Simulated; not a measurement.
# Dielectric function of TlSe

TlSe in the tetragonal space group I4/mcm, a = 8.020 Å and c = 6.971 Å. The run used r²SCAN, from independent transitions between the bands, on a mesh of 6 × 6 × 6 k-points with the bands interpolated in between, with Gaussian lines of 0.17 eV full width.

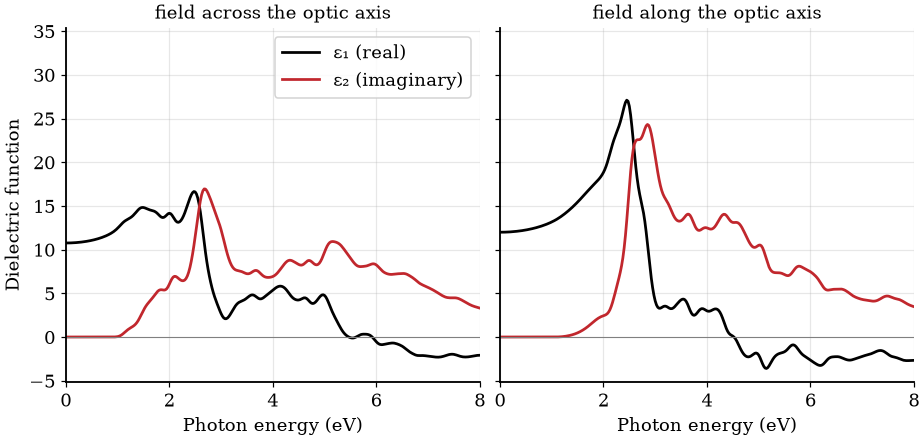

With the ions held still, the dielectric constant at zero frequency is 10.76 with the field across the optic axis; its root, 3.28, is the refractive index between the lattice vibrations and the gap. ε₂ is largest at 2.7 eV, where it reaches 16.9, with a further clear peak at 5.2 eV. With the field along the optic axis, ε₁ starts from 11.99 (an index of 3.46). ε₂ is largest at 2.9 eV, where it reaches 24.3, with a further clear peak at 4.3 eV. ε₁ turns negative at 4.5 eV. The smallest vertical gap is 0.86 eV.

Excitons are missing, so measured absorption is stronger near its onset. Local fields are left out too. The smallest gap of all, 0.27 eV, is indirect; the weak absorption that sets in there needs phonons and is missing here. Two errors of the gap work against each other: r²SCAN as a rule makes it too small, and leaving out spin–orbit coupling, which is sizeable for Tl, as a rule makes it too large.

Unless a measurement is named, the values are calculated.

Run time: 5.7 min on 4 threads of Intel Xeon 6975P-C (Granite Rapids), shared host (SCF, optical response and bands, r2SCAN, TlSe, 8 atoms, k-mesh 4×4×4, cutoff 500 eV, dense mesh 6×6×6).
